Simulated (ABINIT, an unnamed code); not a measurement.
# Quasiparticle gap of GaP (P6_3mc) in ABINIT, part 3 of 3

Wanted: ground state, empty states, screening and self-energy for GaP (P6_3mc).

ABINIT 10.8.3; LDA and many-body steps on it, plane waves. Known limits of the many-body steps: not at the basis limit; no spin-orbit coupling; coarse k mesh.

So far. Step 3 (Bands along the symmetry lines): The gap is 1.189 eV, as in the run before at this level. Step 4 (Empty states on the mesh, 3×3×2 mesh, 599 bands): On this mesh the gap is 1.189 eV.

### 5. Screening, 3×3×2 mesh, 545 bands, screening to 272.1 eV

The RPA dielectric matrix is built and inverted for each q.

This step: RPA screening on LDA, plane waves, norm-conserving pseudopotentials.

Input file run.abi:

```
acell 3*1.0 Angstrom
rprim 
  3.841718884622 -0.000000000005 0.000000000000
  -1.920859442307 3.327026148284 0.000000000000
  0.000000000000 0.000000000000 6.332932730000
ntypat 2
znucl 31 15
natom 4
typat 1 1 2 2
xred 
  0.666666666667 0.333333333333 0.500054490000
  0.333333333333 0.666666666667 0.000054490000
  0.666666666667 0.333333333333 0.873945510000
  0.333333333333 0.666666666667 0.373945510000
pp_dirpath "pseudos"
pseudos "Ga.upf, P.upf"
ecut 45
ngkpt 3 3 2
nshiftk 1
shiftk 0 0 0
kptopt 1
chksymbreak 0
istwfk *1
occopt 1
irdwfk 1
optdriver 3
nband 545
ecuteps 10
inclvkb 2
awtr 1
symchi 1
indata_prefix "in"
outdata_prefix "out"
tmpdata_prefix "tmp"
```

Launch:

```bash
OMP_NUM_THREADS=1 mpirun -n 8 abinit run.abi > log
```

Numbers of over 12 decimals in the logs are rounded to 6 here.

Output:

```text
.Version 10.8.3 of ABINIT. v10.8.2 released Aug 2026.

 Symmetries : space group P6_3 m c (#186); Bravais hP (primitive hexag.)
[... echo of the input left out ...]
== DATASET  1 ==================================================================
-   mpi_nproc: 8, omp_nthreads: 1 (-1 if OMP is not activated)

--- !DatasetInfo
iteration_state: {dtset: 1, }
dimensions: {natom: 4, nkpt: 6, mband: 545, nsppol: 1, nspinor: 1, nspden: 1, mpw: 7893, }
cutoff_energies: {ecut:  45.0, pawecutdg:  -1.0, }
electrons: {nelect:   5.20000000E+01, charge:   0.00000000E+00, occopt:   1.00000000E+00, tsmear:   1.00000000E-02, }

 SCREENING: Calculation of the susceptibility and dielectric matrices

 Based on a program developped by R.W. Godby, V. Olevano, G. Onida, and L. Reining.
 Incorporated in ABINIT by V. Olevano, G.-M. Rignanese, and M. Torrent.
.Using double precision arithmetic ; gwpc =  8

[... cell and pseudopotentials left out ...]
--------------------------------------------------------------------------------

 ==== K-mesh for the wavefunctions ====
 Number of points in the irreducible wedge :     6
[... list of points left out ...]
 Together with 12 symmetry operations and time-reversal symmetry
 yields    18 points in the full Brillouin Zone.

 ==== Q-mesh for the screening function ====
 Number of points in the irreducible wedge :     6
[... list of points left out ...]
 Together with 12 symmetry operations and time-reversal symmetry
 yields    18 points in the full Brillouin Zone.

 setmesh: FFT mesh size selected  =    27x   27x   54
          total number of points  =        39366

 vcoul_init : cutoff-mode = AUXILIARY_FUNCTION
 q-points for optical limit:   1
     1)      0.000010    0.000020    0.000030

- screening: taking advantage of time-reversal symmetry
- Maximum band index for partially occupied states nbvw = 26
- Remaining bands to be divided among processors   nbcw = 519
- Number of bands treated by each node ~64

 Number of electrons calculated from density =   52.0000; Expected =   52.0000
 average of density, n =  0.095196
 r_s =    1.3586
 omega_plasma =   29.7622 [eV]

 calculating chi0 at frequencies [eV] :
  1    0.000000E+00    0.000000E+00
  2    0.000000E+00    2.976224E+01

--------------------------------------------------------------------------------
  q-point number  1        q = ( 0.000000, 0.000000, 0.000000) [r.l.u.]
--------------------------------------------------------------------------------
[... chi0 elements left out ...]
 For q-point:  0.000010 0.000020 0.000030
  dielectric constant =  21.7076
  dielectric constant without local fields =  23.6408

  Average fulfillment of the sum rule on Im[epsilon] for q-point    1 :     70.67  [%]
[... wings left out ...]
  q-point number  2        q = ( 0.333333, 0.000000, 0.000000) [r.l.u.]
--------------------------------------------------------------------------------
[... chi0 elements left out ...]
  Average fulfillment of the sum rule on Im[epsilon] for q-point    2 :     72.64  [%]

 [... 4 further q-points ...]
```

This step gave:

```yaml
eps_infinity_with_local_fields_on_this_mesh_along_the_program_s_q_direction: 21.71
the_same_without_local_fields: 23.64
plasma_frequency: 29.76 eV
plane_waves_in_the_screening_matrix: 809
```

Local fields lower ε∞ by 8 %. On a Γ-centred mesh this coarse the value itself is usually too large, while a short band sum pulls it down.

### 6. Self-energy, 3×3×2 mesh, 545 bands, screening to 272.1 eV

The self-energy is evaluated for the states that the input lists, and the levels follow from it, in one-shot runs by the linearised quasiparticle equation.

This step: G0W0 on LDA, plane waves, norm-conserving pseudopotentials.

run.abi: that of step 5 with these lines changed.

```diff
@@ -25,8 +25,15 @@
 irdwfk 1
-optdriver 3
+optdriver 4
 nband 545
+gwcalctyp 0
+ecutsigx 45
+symsigma 1
+nkptgw 1
+kptgw 
+  0.0000000000 0.0000000000 0.0000000000
+bdgw 
+  25 28
 ecuteps 10
-inclvkb 2
-awtr 1
-symchi 1
+irdscr 1
+ppmodel 1
 indata_prefix "in"
```

Output:

```text
.Version 10.8.3 of ABINIT. v10.8.2 released Aug 2026.

 Symmetries : space group P6_3 m c (#186); Bravais hP (primitive hexag.)
[... echo of the input left out ...]
== DATASET  1 ==================================================================
-   mpi_nproc: 8, omp_nthreads: 1 (-1 if OMP is not activated)

--- !DatasetInfo
iteration_state: {dtset: 1, }
dimensions: {natom: 4, nkpt: 6, mband: 545, nsppol: 1, nspinor: 1, nspden: 1, mpw: 7893, }
cutoff_energies: {ecut:  45.0, pawecutdg:  -1.0, }
electrons: {nelect:   5.20000000E+01, charge:   0.00000000E+00, occopt:   1.00000000E+00, tsmear:   1.00000000E-02, }

 SIGMA: Calculation of the GW corrections

 Based on a program developped by R.W. Godby, V. Olevano, G. Onida, and L. Reining.
 Incorporated in ABINIT by V. Olevano, G.-M. Rignanese, and M. Torrent.
.Using double precision arithmetic ; gwpc =  8

[... cell and pseudopotentials left out ...]
--------------------------------------------------------------------------------

 ==== K-mesh for the wavefunctions ====
 Number of points in the irreducible wedge :     6
[... list of points left out ...]
 Together with 12 symmetry operations and time-reversal symmetry
 yields    18 points in the full Brillouin Zone.

 ==== Q-mesh for screening function ====
 Number of points in the irreducible wedge :     6
[... list of points left out ...]
 Together with 12 symmetry operations and time-reversal symmetry
 yields    18 points in the full Brillouin Zone.

 vcoul_init : cutoff-mode = AUXILIARY_FUNCTION
 q-points for optical limit:   1
     1)      0.000010    0.000020    0.000030
 setmesh: FFT mesh size selected  =    45x   45x   80
          total number of points  =       162000

 Number of electrons calculated from density =   52.0000; Expected =   52.0000
 average of density, n =  0.095196
 r_s =    1.3586
 omega_plasma =   29.7622 [eV]

 === KS Band Gaps ===
  >>>> For spin  1
   Minimum direct gap =   1.1884 [eV], located at k-point      :   0.0000  0.0000  0.0000
   Fundamental gap    =   1.1884 [eV], Top of valence bands at :   0.0000  0.0000  0.0000
                                       Bottom of conduction at :   0.0000  0.0000  0.0000
 SIGMA fundamental parameters:
 PLASMON POLE MODEL  1
 number of plane-waves for SigmaX                 7825
 number of plane-waves for SigmaC and W            809
 number of plane-waves for wavefunctions          7825
 number of bands                                   545
 number of independent spin polarizations            1
 number of spinorial components                      1
 number of k-points in IBZ                           6
 number of q-points in IBZ                           6
 number of symmetry operations                      12
 number of k-points in BZ                           18
 number of q-points in BZ                           18
 number of frequencies for dSigma/dE                 9
 frequency step for dSigma/dE [eV]                0.25
 number of omega for Sigma on real axis              0
 max omega for Sigma on real axis  [eV]           0.00
 zcut for avoiding poles [eV]                     0.10

 EPSILON^-1 parameters (SCR file):
 dimension of the eps^-1 matrix on file            809
 dimension of the eps^-1 matrix used               809
 number of plane-waves for wavefunctions          7825
 number of bands                                   545
 number of q-points in IBZ                           6
 number of frequencies                               2
 number of real frequencies                          1
 number of imag frequencies                          1

 matrix elements of self-energy operator (all in [eV])

 Perturbative Calculation

--- !SelfEnergy_ee
iteration_state: {dtset: 1, }
kpoint     : [   0.000,    0.000,    0.000, ]
spin       : 1
KS_gap     :    1.188
QP_gap     :    2.179
Delta_QP_KS:    0.990
data: !SigmaeeData |
     Band     E0 <VxcDFT>   SigX SigC(E0)      Z dSigC/dE  Sig(E)    E-E0       E
       25   5.178 -13.249 -15.208   1.055   0.781  -0.280 -13.955  -0.706   4.472
       26   5.178 -13.249 -15.208   1.055   0.781  -0.280 -13.955  -0.706   4.472
       27   6.366 -12.238  -7.446  -4.436   0.798  -0.254 -11.954   0.284   6.650
       28   6.783 -13.132  -8.164  -4.549   0.789  -0.267 -12.802   0.330   7.113

== END DATASET(S) ==============================================================
================================================================================

 -outvars: echo values of variables after computation  --------
           etotal      0.0000000000E+00
            nband         545
             nkpt           6
          spgroup         186
 [... the other variables as echoed above ...]

 Calculation completed.
```

This step gave:

| Item | Value |
| --- | --- |
| G0W0 gap on the points computed | 2.178 eV |
| starting gap on the mesh | 1.189 eV |
| k of the valence top | 0, 0, 0 |
| k of the conduction bottom | 0, 0, 0 |
| Z at the valence top | 0.781 |
| Z at the conduction bottom | 0.798 |
| least direct G0W0 gap on the computed points | 2.178 eV |

The gap on the mesh goes from 1.19 eV to 2.18 eV, a correction of +0.99 eV.

Limits: finite bands, cutoff and mesh; no spin-orbit coupling; coarse k mesh. v1 is the top filled band, c1 the lowest empty one. Levels before and after the correction, in eV, zero at the valence-band top of each column:

|  | conduction bottom | valence top |
| --- | --- | --- |
| Kohn-Sham | 1.19 | 0.00 |
| G0W0 | 2.18 | 0.00 |

|  | level | energy (eV) |
| --- | --- | --- |
| Kohn-Sham | Γ v2-v1 | 0.000 |
| Kohn-Sham | Γ c1 | 1.189 |
| Kohn-Sham | Γ c2 | 1.605 |
| G0W0 | Γ v2-v1 | 0.000 |
| G0W0 | Γ c1 | 2.178 |
| G0W0 | Γ c2 | 2.641 |

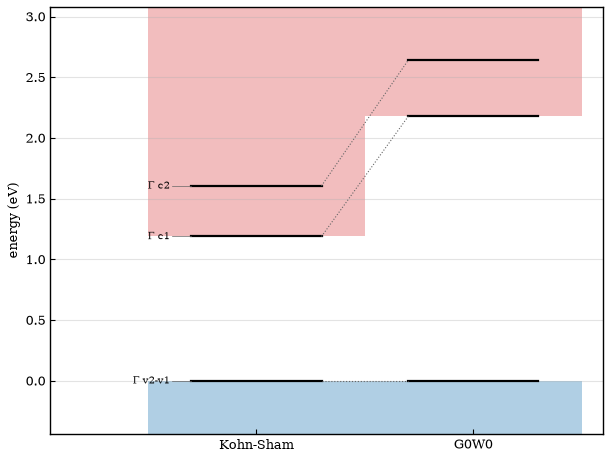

Levels before and after the correction. Shaded: valence and conduction bands.

### 8. Summary of results

```json
{
 "LDA gap": "1.19 eV, direct",
 "G0W0 gap on the mesh": "2.18 eV",
 "GW settings": "3×3×2 mesh, 545 bands, screening to 272.1 eV, Godby-Needs plasmon pole",
 "known limits": "not at the basis limit; no spin-orbit coupling; coarse k mesh"
}
```

**Reading.** G0W0 moves the gap on the mesh from 1.19 eV to 2.18 eV (+0.99 eV), with Z of 0.78 and 0.80 at the edges. Local fields lower the RPA ε∞ on this mesh from 23.64 to 21.71; a Γ-centred mesh this coarse tends to raise both, most where the direct gap is narrow, while a short band sum lowers them. Only 1 of the mesh's irreducible points was corrected, so a valley elsewhere could overtake. The dearest step here is «empty states on the mesh». Bands and cutoff are finite, so the gap is not at the basis limit. The miss can reach some tenths of an eV and take either sign; the mesh is an error of its own. In the G0W0 run levels were corrected at 1 k point alone, so a gap called «on the mesh» is the least over those, and an edge elsewhere would be missed. The 3×3×2 mesh is coarse for this cell, which bears on the long-range parts of exchange and screening. The many-body steps are scalar-relativistic: spin-orbit coupling is not in them.

[Paths, hosts, dates, memory and timing lines, banners, echoed tables and standing remarks are left out of the program output.]

[Logs are printed without paths, hosts, clocks, repeated set-up lines and the standing remarks that a program may print on its own settings, such as how far it seeks lower states.]

[Runs of the session that timed out or met a known fault of the program may be left out.]

[Hosts, paths, dates, database ids (printed as entryN), source tags and the programs' standing remarks are cut or masked in the printed files.]

[G0W0 gaps are taken among the corrected bands and points alone; a level outside them can change the order at an edge.]

[Where the unnamed code stands beside ABINIT at settings called matched, ABINIT's density can come from a denser mesh and the files from another edition; pairs whose starting gaps differed by over 0.03 eV were left out, so agreement reads better than it is.]
